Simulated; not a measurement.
# Counting the atoms in a cell of Hf₂Ge

Hf₂Ge in the tetragonal space group I4/mcm, a = 6.545 Å and c = 5.261 Å. Cell and atoms were relaxed with PBEsol.

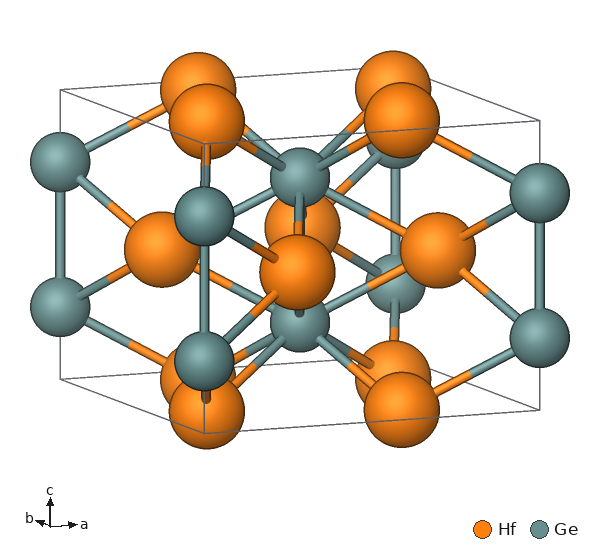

An atom on a face belongs half to this cell, one on an edge a quarter and one at a corner an eighth, since the neighbouring cells share it. That gives:

| element | place | drawn | share of each | atoms |
| --- | --- | --- | --- | --- |
| Hf | on a face | 8 | 1/2 | 4 |
| Hf | inside | 4 | 1 | 4 |
| Ge | on an edge | 8 | 1/4 | 2 |
| Ge | inside | 2 | 1 | 2 |

So the cell holds 8 Hf and 4 Ge, which is four formula units of Hf₂Ge.

Its volume is 225.39 Å³ and the atoms in it weigh 1718.44 u, so the density is 1718.44 × 1.6605 / 225.39 = 12.66 g/cm³.

The structure is taken as given: this run doesn't tell whether it is the form that the compound takes at room conditions.

The run (cell relaxation, PBEsol, Hf2Ge, 6 atoms, k-mesh 9×9×9, cutoff 420 eV) took 2.3 min on 1 thread of Intel Xeon 6975P-C (Granite Rapids), shared host.
